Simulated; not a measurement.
**What other settings do to the phonons of BaTiO3 (R3m)**

Wanted: the effect of changed and faulty phonon settings on BaTiO3 (R3m).

Calculated with an electronic-structure code; DFT LDA, scalar-relativistic, plane waves, PAW.

### 1. Starting point

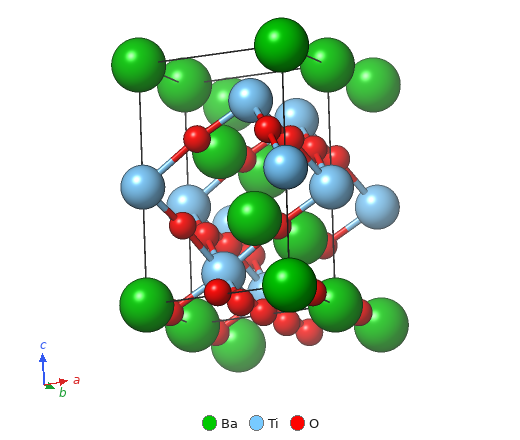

The cell as given, from a free direction (barium green, titanium blue, oxygen red). 1×2×1 cells are drawn. This picture shows the conventional cell, with its axes. Some periodic images of atoms are drawn too.

### 2. Linear response at the zone centre

The cell comes from relaxations at this level that are not shown. The zone centre is the only wavevector solved here; it holds the modes that light can see, as far as symmetry allows. The response to a homogeneous field gives the Born charges and the dielectric tensor, and its change with displacement the Raman tensors.

The input, input.yaml:

```yaml
crystal:
  lattice:
    - [2.7879002201, 1.6095949425, 2.280461717]
    - [-2.7879002201, 1.6095949425, 2.280461717]
    - [0.0, -3.2191898851, 2.2804617169]
  atoms:
    - { symbol: Ba, position: [-0.0009476575, -0.0009476575, -0.0009476575] }
    - { symbol: Ti, position: [0.4902259111, 0.4902259111, 0.4902259111] }
    - { symbol: O, position: [0.5085576674, 0.5085576674, 0.0128064115] }
    - { symbol: O, position: [0.0128064115, 0.5085576674, 0.5085576674] }
    - { symbol: O, position: [0.5085576674, 0.0128064115, 0.5085576674] }
kpoints:
  mp_grid: { grid: [6, 6, 6] }
hamiltonian:
  xc: lda
scf:
  occupations: { method: fixed }
output:
  eigenvalues: true
phonons:
  method: dfpt
  dielectric: true
  rigid_motions: translations
  raman: true
```

On the command line:

```bash
$ dft run input.yaml --threads 4 --pin off --max-ram 7168MiB --backend cpu --events-out ev --progress --plain --runs-dir out
```

Numbers of over 12 decimals in the logs are rounded to 6 here.

What it wrote:

```text
Engine: dft, aarch64-unknown-linux-gnu
Pseudopotentials: kind: paw
Pseudopotential: Ba, paw, valence charge 10, recommended cutoff 420 eV (normal), Ba.paw
Pseudopotential: Ti, paw, valence charge 12, recommended cutoff 420 eV (normal), Ti.paw
Pseudopotential: O, paw, valence charge 6, recommended cutoff 420 eV (normal), O.paw
Functional definition: SPW92
  exchange = slater_x
  correlation = pw_c
Crystal: 5 atoms, lattice volume = 61.400 Å³
Basis set: ecut = 420 eV, 1213 PW (Γ), exchange–correlation on 54×54×54 points (8 copies of the dense FFT grid, shifted against one another)
Bands: 25, of which v1, the nominal top of the filled ones, is band 20 counted from 1 (19 counted from 0)
Symmetry: 6 space group operations
k-points: 112 of 216 (irreducible under 1 space group operation, time reversal used)
Non-local potential: Ba, projectors of the file, l = 0: 3, l = 1: 2, l = 2: 2, l = 3: 2
Non-local potential: Ti, projectors of the file, l = 0: 3, l = 1: 2, l = 2: 3, l = 3: 1
Non-local potential: O, projectors of the file, l = 0: 2, l = 1: 2, l = 2: 1
PAW form: soft (Blöchl's): semilocal exchange-correlation on the pseudo side does not see the compensation charge
PAW frozen core: Ba, regenerated for the run's functional, and the local potential with it (the file was generated under x = pbe(κ = 0.804, μ = 0.219515), c = pbe(β = 0.066725))
PAW frozen core: Ti, regenerated for the run's functional, and the local potential with it (the file was generated under x = pbe(κ = 0.804, μ = 0.219515), c = pbe(β = 0.066725))
PAW frozen core: O, regenerated for the run's functional, and the local potential with it (the file was generated under x = pbe(κ = 0.804, μ = 0.219515), c = pbe(β = 0.066725))
PAW one-centre angular grid: Ba, 194 points (default); XC on 64 Gauss nodes
PAW one-centre angular grid: Ti, 590 points (default); XC on 64 Gauss nodes
PAW one-centre angular grid: O, 110 points (default); XC on 64 Gauss nodes
Initial density: superposition of atomic densities (neutral atoms: chi_scale 0, normalization atom), corrected by the library's trained network
Initial wavefunctions: pseudopotential atomic-orbital guess
Functional: x = slater, c = lda
SCF iter   1: F=—  HF=-9904.547819 eV  |F-HF|=—  |Δ(HF+E_count)|=         —  Δρ=1.88e-2  dr2=2.09e-1  ethr=1.77e-3  ⟨swp⟩=4.5  Hψ=11873  notcnv=0  defer=239
preconditioner: auto → Resta (q_TF=auto, 2.540 Å⁻¹)  ε∞=5.9  [insulator: Δε(μ)=1.921 eV  Ē_g=12.110 eV  n_scr=18 (ndim 8)  ℏωp=26.8 eV  f_vac=0.000  ε∞_Penn≈5.9]
SCF iter   2: F=—  HF=-9904.515357 eV  |F-HF|=—  |Δ(HF+E_count)|=   3.25e-2  Δρ=1.03e-2  dr2=5.25e-2  ethr=5.22e-4  ⟨swp⟩=2.1  Hψ=5053  notcnv=0  defer=230
SCF iter   3: F=—  HF=-9904.505404 eV  |F-HF|=—  |Δ(HF+E_count)|=   9.95e-3  Δρ=2.85e-3  dr2=3.17e-3  ethr=1.31e-4  ⟨swp⟩=2.8  Hψ=4126  notcnv=0  defer=279
SCF iter   4: F=—  HF=-9904.504617 eV  |F-HF|=—  |Δ(HF+E_count)|=   7.87e-4  Δρ=7.22e-4  dr2=2.07e-4  ethr=7.93e-6  ⟨swp⟩=2.2  Hψ=5175  notcnv=0  defer=333
SCF iter   5: F=—  HF=-9904.504585 eV  |F-HF|=—  |Δ(HF+E_count)|=   3.24e-5  Δρ=1.38e-4  dr2=1.21e-5  ethr=5.17e-7  ⟨swp⟩=2.0  Hψ=3966  notcnv=0  defer=303
SCF iter   6: F=—  HF=-9904.504584 eV  |F-HF|=—  |Δ(HF+E_count)|=   1.09e-6  Δρ=5.24e-5  dr2=1.76e-6  ethr=3.02e-8  ⟨swp⟩=2.0  Hψ=4661  notcnv=0  defer=112
SCF iter   7: F=—  HF=-9904.504584 eV  |F-HF|=—  |Δ(HF+E_count)|=   4.27e-7  Δρ=1.58e-5  dr2=1.50e-7  ethr=4.41e-9  ⟨swp⟩=2.1  Hψ=3870  notcnv=0  defer=112
SCF iter   8: F=—  HF=-9904.504584 eV  |F-HF|=—  |Δ(HF+E_count)|=   2.78e-8  Δρ=1.24e-6  dr2=7.09e-10  ethr=3.76e-10  ⟨swp⟩=2.0  Hψ=4240  notcnv=0  defer=112
SCF iter   9: F=-9904.504584 eV  HF=-9904.504584 eV  |F-HF|=2.91e-11  |Δ(HF+E_count)|=  1.18e-10  Δρ=3.28e-7  dr2=4.27e-11  ethr=1.00e-12  ⟨swp⟩=13.4  Hψ=21550  notcnv=0
SCF 1 converged in 9 iterations: F = -9904.504584 eV  dr2 = 4.27e-11
  greatest PAW one-centre occupation: 0.999 electrons in one spin orbital (limit 2), on the Ti atom at site 1 (counted from 0), in its partial waves of l = 0
NSCF: frozen V_eff on 6 k-points
DFPT response loops at Γ: preconditioner auto → none (the input reference at scf.mixing.eps_inf says where Resta's filter doesn't serve); β = 0.50; Broyden in place of MSR1
── the response to a field inside a basis, on 8×8×8 k-points: an SCF that follows is theirs, and a resumed run solves both again ──
Bands: 21, of which v1, the nominal top of the filled ones, is band 20 counted from 1 (19 counted from 0)
k-points: 60 of 512 (time reversal used)
Initial density: handed on by an earlier stage of this run
Initial wavefunctions: pseudopotential atomic-orbital guess (no wavefunctions were taken with the density)
Eigensolver: Dense (60 Hₖ)
SCF iter   1: F=—  HF=-9904.506438 eV  |F-HF|=—  |Δ(HF+E_count)|=         —  Δρ=6.73e-4  dr2=5.25e-5  ethr=1.00e-1
preconditioner: auto → Resta (q_TF=auto, 2.540 Å⁻¹)  ε∞=7.2  [insulator: Δε(μ)=2.310 eV  Ē_g=10.769 eV  n_scr=18 (ndim 8)  ℏωp=26.8 eV  f_vac=0.000  ε∞_Penn≈7.2]
SCF iter   2: F=—  HF=-9904.506422 eV  |F-HF|=—  |Δ(HF+E_count)|=   1.59e-5  Δρ=3.05e-4  dr2=2.11e-5  ethr=1.31e-7
SCF iter   3: F=—  HF=-9904.506419 eV  |F-HF|=—  |Δ(HF+E_count)|=   3.00e-6  Δρ=1.66e-4  dr2=5.52e-6  ethr=5.29e-8
SCF iter   4: F=—  HF=-9904.506418 eV  |F-HF|=—  |Δ(HF+E_count)|=   1.12e-6  Δρ=2.62e-5  dr2=2.17e-7  ethr=1.38e-8
SCF iter   5: F=—  HF=-9904.506417 eV  |F-HF|=—  |Δ(HF+E_count)|=   5.26e-8  Δρ=3.53e-6  dr2=8.38e-9  ethr=5.43e-10
SCF iter   6: F=—  HF=-9904.506417 eV  |F-HF|=—  |Δ(HF+E_count)|=   1.89e-9  Δρ=7.92e-7  dr2=4.38e-10  ethr=2.09e-11
SCF iter   7: F=-9904.506417 eV  HF=-9904.506417 eV  |F-HF|=1.82e-11  |Δ(HF+E_count)|=  1.04e-10  Δρ=1.65e-7  dr2=2.26e-11  ethr=1.09e-12
SCF 1 converged in 7 iterations: F = -9904.506417 eV  dr2 = 2.26e-11
DFPT response loops at Γ: mixed as the last ones told, above
DFPT response loops at Γ: mixed as the last ones told, above
SCF converged after 9 iterations
Free energy (F): -9904.504584 eV
Harris-Foulkes:  -9904.504584 eV  (|F-HF|=2.91e-11)
Internal energy: -9904.504584 eV  (E = F + TS)
E sigma→0 (E₀):  -9904.504584 eV
Fermi energy:    10.517884 eV
--- Per-component energies (eV) ---
  E_band       = -123.873589
  E_kinetic    = 970.647075
  E_local      = -2056.154132  (includes V_loc(G=0)·N_el)
  E_nonlocal   = 216.606335
  E_hartree    = 802.969097
  E_xc         = -486.498057
  E_vxc        = -544.263653  (∫ρ·V_xc dr)
  E_paw        = -6495.561792  (= ΣΔE_a)
  E_vpaw       = -316.654836  (= ΣTr[D̂ρ^β])
  E_aug_tail   = 0.007446  (compensation charges beyond the density's cutoff)
  E_ewald      = -2857.419786
  E_core_change = 0.899230  (= ΣΔE_core)
  E_smearing   = -0.000000  (= −TS)
  E_closure    = -0.000000  (closes the sum)
  Σ components = -9904.504584   (vs F -9904.504584, Δ=0.00e0)
--- Band table (eV; the first three rows and the last of 112) ---
  k-point 0: bands = [... 16 lower, 9.3268, 10.2152, 10.3196, 10.3196, 12.6764, 12.6764, 12.7942, 15.1311, ... 1 higher]
  k-point 1: bands = [... 16 lower, 9.1273, 9.7177, 10.1550, 10.1608, 12.7353, 13.1475, 13.1716, 15.1348, ... 1 higher]
  k-point 2: bands = [... 16 lower, 8.7887, 8.9978, 9.8303, 9.9002, 12.8060, 13.9749, 14.0370, 15.1301, ... 1 higher]
  k-point 111: bands = [... 16 lower, 8.2526, 10.5067, 10.5067, 10.5179, 15.0602, 15.1431, 15.1431, 17.4502, ... 1 higher]
--- Phonons (Γ-DFPT): 7 representative perturbations + reference, on 112 of 216 k-points (Σ response iterations 22) ---
  k mesh reduced under 1 symmetry operation, with k and −k counted as one. Each operation leaves every solved perturbation unchanged. A smaller set is not considered because the run solves the response to a homogeneous field
  ASR residual: 6.402e-5 → 0.000e0 eV/Å²; symmetrization residual: 9.482e-6 eV/Å²
  ASR residual per site (eV/Å²): 2.65e-5 5.88e-5 6.40e-5 6.05e-5 6.05e-5
  Γ frequencies (cm⁻¹): 0.00 0.00 0.00 160.06 160.06 177.40 183.86 183.86 225.16 281.35 295.66 295.66 484.07 484.07 512.23
  ε∞ (high-frequency dielectric tensor):
        6.342073     0.000000     0.000000
        0.000000     6.342073     0.000000
        0.000000     0.000000     6.030360
  ε⁰ (static dielectric tensor: ions relaxed, cell fixed):
      102.855590    -0.000000    -0.000000
       -0.000000   102.855590     0.000000
       -0.000000     0.000000    51.183994
  ε⁰ − ε∞ (ionic part):
       96.513517    -0.000000    -0.000000
       -0.000000    96.513517     0.000000
       -0.000000     0.000000    45.153634
  softest optical mode at Γ: 160.06 cm⁻¹; the repairs (sum rule, projections) moved no ω² at Γ by more than (1.92 cm⁻¹)²
  Born effective charges Z* (e; rows j = field, columns β = displacement):
    site 0:
         2.80601    0.00000    0.00000
        -0.00000    2.80601    0.00000
        -0.00000    0.00000    2.77865
    site 1:
         6.83420    0.00000    0.00000
        -0.00000    6.83420    0.00000
        -0.00000    0.00000    6.21467
    site 2:
        -2.06112    0.00000    0.00000
        -0.00000   -4.36569    1.52588
        -0.00000    1.40536   -2.99777
    site 3:
        -3.78954   -0.99791   -1.32145
        -0.99791   -2.63726   -0.76294
        -1.21708   -0.70268   -2.99777
    site 4:
        -3.78954    0.99791    1.32145
         0.99791   -2.63726   -0.76294
         1.21708   -0.70268   -2.99777
  Z* charge neutrality: 2.961e-3 e pre-enforcement
  solved inside a basis spanned on kpoints, on 8×8×8 k-points: ε∞ is read to err by 2.2e-2, Z* by 2.8e-2 e (field_mesh: kpoints solves on kpoints); Z* is corrected for what the basis lacks
  Raman tensors (in the event stream and the table raman_tensors.tsv): an entry may err by 1.7e0 Å², one of the second-order susceptibility by 1.9e0 pm/V (basis, points and sum rule); their sum over the sites missed zero by 2.044e-4 Å² ahead of its enforcement
  optical modes at Γ without the LO–TO term, one row a degenerate level:
      ω (cm⁻¹)  modes    IR ((D/Å)²/amu)  static Raman (Å⁴/amu)  depolarisation
        160.06      2           128.6127               393.3392           0.750
        177.40      1             8.5448                24.0503           0.048
        183.86      2            16.1370               185.8508           0.750
        225.16      1            50.5431              1325.1738           0.024
        281.35      1             0.0000                 0.0000               —
        295.66      2             0.0030                32.8636           0.750
        484.07      2            13.8167               141.5264           0.750
        512.23      1             8.2448               771.0432           0.008
  optical modes at Γ + LO–TO along q̂ = [1.0000, 0.0000, 0.0000]:
      ω (cm⁻¹)  modes    IR ((D/Å)²/amu)  static Raman (Å⁴/amu)  depolarisation
        160.06      1            64.3064               196.6696           0.750
        177.40      1             8.5448                24.0503           0.048
        181.31      1             0.0032                19.1293           0.750
        183.86      1             8.0685                92.9254           0.750
        225.16      1            50.5431              1325.1738           0.024
        281.35      1             0.0000                 0.0000               —
        295.65      1             0.0001                16.8480           0.750
        295.66      1             0.0015                16.4318           0.750
        451.39      1             3.4384                 1.0368           0.750
        484.07      1             6.9084                70.7632           0.750
        512.23      1             8.2448               771.0432           0.008
        700.99      1            75.8431               114.2590           0.750
  optical modes at Γ + LO–TO along q̂ = [0.0000, 1.0000, 0.0000]:
      ω (cm⁻¹)  modes    IR ((D/Å)²/amu)  static Raman (Å⁴/amu)  depolarisation
        160.06      1            64.3064               196.6696           0.750
        177.40      1             8.5448                24.0503           0.048
        181.31      1             0.0032                19.1293           0.750
        183.86      1             8.0685                92.9254           0.750
        225.16      1            50.5431              1325.1738           0.024
        281.35      1             0.0000                 0.0000               —
        295.65      1             0.0001                16.8480           0.750
        295.66      1             0.0015                16.4318           0.750
        451.39      1             3.4384                 1.0368           0.750
        484.07      1             6.9084                70.7632           0.750
        512.23      1             8.2448               771.0432           0.008
        700.99      1            75.8431               114.2590           0.750
  optical modes at Γ + LO–TO along q̂ = [0.0000, 0.0000, 1.0000]:
      ω (cm⁻¹)  modes    IR ((D/Å)²/amu)  static Raman (Å⁴/amu)  depolarisation
        160.06      2           128.6127               393.3392           0.750
        183.86      2            16.1370               185.8508           0.750
        184.65      1             0.0212                82.8043           0.015
        281.35      1             0.0000                 0.0000               —
        295.66      2             0.0030                32.8636           0.750
        464.88      1             5.0649                32.1049           0.006
        484.07      2            13.8167               141.5264           0.750
        694.40      1            62.2466               894.7069           0.010
```

The job ended after 7.9 min (4 threads of Arm Neoverse N1, shared host; peak memory 1.4 GiB; 27 min of CPU time).

Numbers from this step:

* gap on the k-mesh: 2.159 eV
* volume per atom: 12.28 Å³
* sum-rule residual before enforcement: 6.40e-5 eV/Å²
* miss of the charge sum rule: 0.002961 e
* estimated error of the dielectric tensor: 0.02198
* estimated error of the Born charges: 0.02822 e
* point group: 3m
* highest optical mode at the zone centre (no LO-TO term): 512.2 cm⁻¹
* lowest optical zone-centre mode: 160.1 cm⁻¹
* mean high-frequency dielectric constant: 6.238
* largest Born charge (third of the trace): 6.628 e
* mean static dielectric constant: 85.63
* top of the zone-centre spectrum with the field: 701.0 cm⁻¹

Without the LO-TO term. Patterns of degenerate modes are one choice out of their space. Modes at Γ, with each element's share of the kinetic energy:

| mode | frequency (cm⁻¹) | symmetry | Ba % | Ti % | O % |
| --- | --- | --- | --- | --- | --- |
| 1 | 0.0 | acoustic | 59 | 21 | 21 |
| 2 | 0.0 | acoustic | 59 | 21 | 21 |
| 3 | 0.0 | acoustic | 59 | 21 | 21 |
| 4 | 160.1 | E | 11 | 10 | 79 |
| 5 | 160.1 | E | 11 | 10 | 79 |
| 6 | 177.4 | A1 | 40 | 18 | 42 |
| 7 | 183.9 | E | 30 | 69 | 1 |
| 8 | 183.9 | E | 30 | 69 | 1 |
| 9 | 225.2 | A1 | 1 | 62 | 37 |
| 10 | 281.4 | A2 | 0 | 0 | 100 |
| 11 | 295.7 | E | 0 | 0 | 100 |
| 12 | 295.7 | E | 0 | 0 | 100 |
| 13 | 484.1 | E | 0 | 1 | 99 |
| 14 | 484.1 | E | 0 | 1 | 99 |
| 15 | 512.2 | A1 | 0 | 0 | 100 |

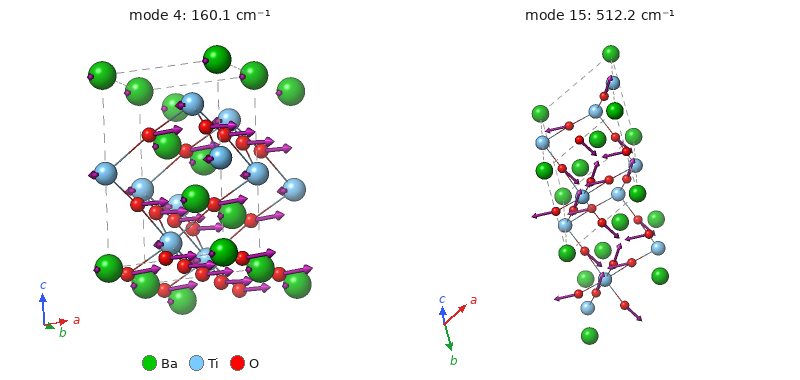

Displacement patterns of modes 4 and 15 at Γ; arrows are exaggerated. 1×2×1 conventional cells are drawn. Some periodic images of atoms are drawn too.

Before it was imposed, the acoustic sum rule was missed by 6.4e-5 eV/Å² and the charge sum rule by 0.0030 e. Small misses are needed for a sound result but don't prove that mesh and cutoff are converged. The lowest optical mode is real, 160 cm⁻¹.

### 3. Test: a key typed from memory

The change under test: a key typed from memory. Against the base run the input also has no field response, no Raman tensors and a cap on SCF iterations.

input.yaml: that of step 2 with these lines changed.

```diff
@@ -17,2 +17,3 @@
   occupations: { method: fixed }
+  max_iter: 90
 output:
@@ -21,4 +22,2 @@
   method: dfpt
-  dielectric: true
-  rigid_motions: translations
-  raman: true
+  eigenvector: [2, 2, 2]
```

What it wrote:

```text
Error: YAML parse error: error: line 23 column 3: unknown field `eigenvector`, expected one of method, supercell, amplitude, qpath, qmesh, interpolated_qmesh, qpoints, eigenvectors, temperatures, dr2_threshold, exx_dynamical_matrix_threshold, symmetry_images, mixed_precision, dielectric, raman, dynamical_quadrupoles, non_analytic_term, field_mesh, carrier_screening, isolated, response_accuracy, lo_to_directions, rigi [...]
  --> <input>:23:3
   |
21 | phonons:
22 |   method: dfpt
23 |   eigenvector: [2, 2, 2]
   |   ^ unknown field `eigenvector`, expected one of method, supercell, amplitude, qpath, qmesh, interpolated_qmesh, qpoints, eigenvectors, temperatures, dr2_threshold, exx_dynamical_matrix_threshold, symmetry_images, mixed_precision, dielectric, raman, dynamical_quadrupoles, non_analytic_term, field_mesh, carrier_screening, isolated, response_accuracy, lo_to_directions, rigid_motions, displaced_sites, displacement_patterns, masses, electron_phonon_deformation_potentials, third_order, lattice_thermal_conductivity, electrical_resistivity, superconductivity, electron_phonon_force_constants, electron_occupations, carrier_mobility, self_consistent, thermal_expansion, commensurate_couplings
```

It took 0.02 s on 4 threads; peak memory 0.07 GiB.

The input was rejected at the start.

The program's message: “Error: YAML parse error: error: line 23 column 3: unknown field `eigenvector`, expected one of method, supercell, amplitude, qpath, qmesh, interpolated_qmesh, qpoints, eigenvectors, temperatures, dr2_ …”

A key was misspelt on purpose.

### 4. Test: symmetry off

The change under test: symmetry off. The result should not change, only the cost. Against the base run the input also has no field response and no Raman tensors.

input.yaml: that of step 3 with these lines changed.

```diff
@@ -11,2 +11,3 @@
     - { symbol: O, position: [0.5085576674, 0.0128064115, 0.5085576674] }
+  symmetry: { detect: false }
 kpoints:
@@ -17,3 +18,2 @@
   occupations: { method: fixed }
-  max_iter: 90
 output:
@@ -22,2 +22 @@
   method: dfpt
-  eigenvector: [2, 2, 2]
```

What it wrote:

```text
[...]
Crystal: 5 atoms, lattice volume = 61.400 Å³
Basis set: ecut = 420 eV, 1213 PW (Γ), exchange–correlation on 54×54×54 points (8 copies of the dense FFT grid, shifted against one another)
Bands: 25, of which v1, the nominal top of the filled ones, is band 20 counted from 1 (19 counted from 0)
Symmetry: 1 space group operations
k-points: 112 of 216 (time reversal used)
[...]
SCF iter   1: F=—  HF=-9904.547819 eV  |F-HF|=—  |Δ(HF+E_count)|=         —  Δρ=1.88e-2  dr2=2.09e-1  ethr=1.77e-3  ⟨swp⟩=4.5  Hψ=11873  notcnv=0  defer=239
[...]
SCF iter  10: F=-9904.504584 eV  HF=-9904.504584 eV  |F-HF|=9.09e-12  |Δ(HF+E_count)|=  3.27e-11  Δρ=1.85e-7  dr2=1.49e-11  ethr=1.00e-12  ⟨swp⟩=12.9  Hψ=19926  notcnv=0
SCF 1 converged in 10 iterations: F = -9904.504584 eV  dr2 = 1.49e-11
[...]
SCF converged after 10 iterations
Free energy (F): -9904.504584 eV
[...]
Internal energy: -9904.504584 eV  (E = F + TS)
E sigma→0 (E₀):  -9904.504584 eV
Fermi energy:    10.517885 eV
[...]
--- Band table (eV; the first three rows and the last of 112) ---
  k-point 0: bands = [... 16 lower, 9.3268, 10.2152, 10.3196, 10.3196, 12.6764, 12.6764, 12.7942, 15.1311, ... 1 higher]
  k-point 1: bands = [... 16 lower, 9.1273, 9.7177, 10.1550, 10.1608, 12.7353, 13.1475, 13.1716, 15.1348, ... 1 higher]
  k-point 2: bands = [... 16 lower, 8.7887, 8.9978, 9.8303, 9.9002, 12.8060, 13.9749, 14.0370, 15.1301, ... 1 higher]
  k-point 111: bands = [... 16 lower, 8.2526, 10.5067, 10.5067, 10.5179, 15.0602, 15.1431, 15.1431, 17.4502, ... 1 higher]
[...]
ASR residual: 1.172e-4 → 0.000e0 eV/Å²; symmetrization residual: 1.616e-6 eV/Å²
  ASR residual per site (eV/Å²): 2.19e-5 4.61e-5 1.17e-4 9.95e-5 4.76e-5
[...]
non-analytic LO–TO correction: not included (Born effective charges unavailable; polar crystals: no LO–TO splitting at Γ)
```

Wall time 3.5 min (4 threads); peak memory 0.87 GiB.

This step gave:

| Item | Value |
| --- | --- |
| sum-rule residual before enforcement | 1.17e-4 eV/Å² |

Without the LO-TO term. Patterns of degenerate modes are one choice out of their space. Modes at Γ, with each element's share of the kinetic energy:

(Unchanged from step 2.)

With symmetry off the modes at Γ move by less than 0.1 cm⁻¹.

(Part 1 of 2 ends here.)

[Logs are printed without paths, hosts, clocks, repeated set-up lines and the standing remarks that a program may print on its own settings, such as how far it seeks lower states.]

[Hosts, paths, dates, database ids (printed as entryN), source tags and the programs' standing remarks are cut or masked in the printed files.]
